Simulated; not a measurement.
ZnSe (Stilleite), space group F-43m: Im ε against photon energy.

Method: DFT, PBE, plane-wave PAW, default files, scalar-relativistic, independent-particle optical response without local fields. Settings: response mesh 12×12×12, line width 0.15 eV, cutoff 420 eV, fixed occupations. Excitons and phonon-assisted transitions are missing, and so are local fields; PBE gaps are as a rule too small, which pulls the onset down and ε∞ up.

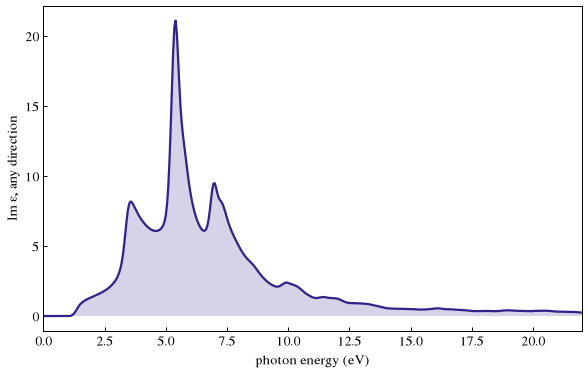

Im ε, any direction, plotted against photon energy.

Q: Describe the result.

Distinct peaks of the Im ε, any direction stand at 5.40 and 7.00 eV; the one at 5.4 eV is strongest. It passes 3 % of its top at 1.45 eV. Light drives vertical transitions, so the absorption sets in only above the least direct gap, 1.29 eV, apart from the broadening.

The Im ε, any direction has structure finer than the step of the table below, so its rows give means over 1 eV, whole bins alone (the curve runs from 0 to 22 eV). Peaks (eV: height): 5.4: 21.1, 7.0: 9.48.

Im ε, any direction against photon energy; means over each step:

| photon energy (eV) | Im ε, any direction |
| --- | --- |
| 1 | 0.142 |
| 2 | 1.36 |
| 3 | 3.52 |
| 4 | 7.02 |
| 5 | 10.7 |
| 6 | 9.86 |
| 7 | 7.81 |
| 8 | 5.07 |
| 9 | 2.79 |
| 10 | 2.22 |
| 11 | 1.46 |
| 12 | 1.18 |
| 13 | 0.882 |
| 14 | 0.604 |
| 15 | 0.493 |
| 16 | 0.509 |
| 17 | 0.436 |
| 18 | 0.358 |
| 19 | 0.385 |
| 20 | 0.361 |
| 21 | 0.329 |

The run (SCF and optical response, PBE, ZnSe, 2 atoms, k-mesh 7×7×7, cutoff 420 eV, dense mesh 12×12×12) took 9 s on 4 threads of Intel Xeon Platinum 8488C (Sapphire Rapids), shared host.

[Hosts, paths, dates, database ids (printed as entryN), source tags and the programs' standing remarks are cut or masked in the printed files.]
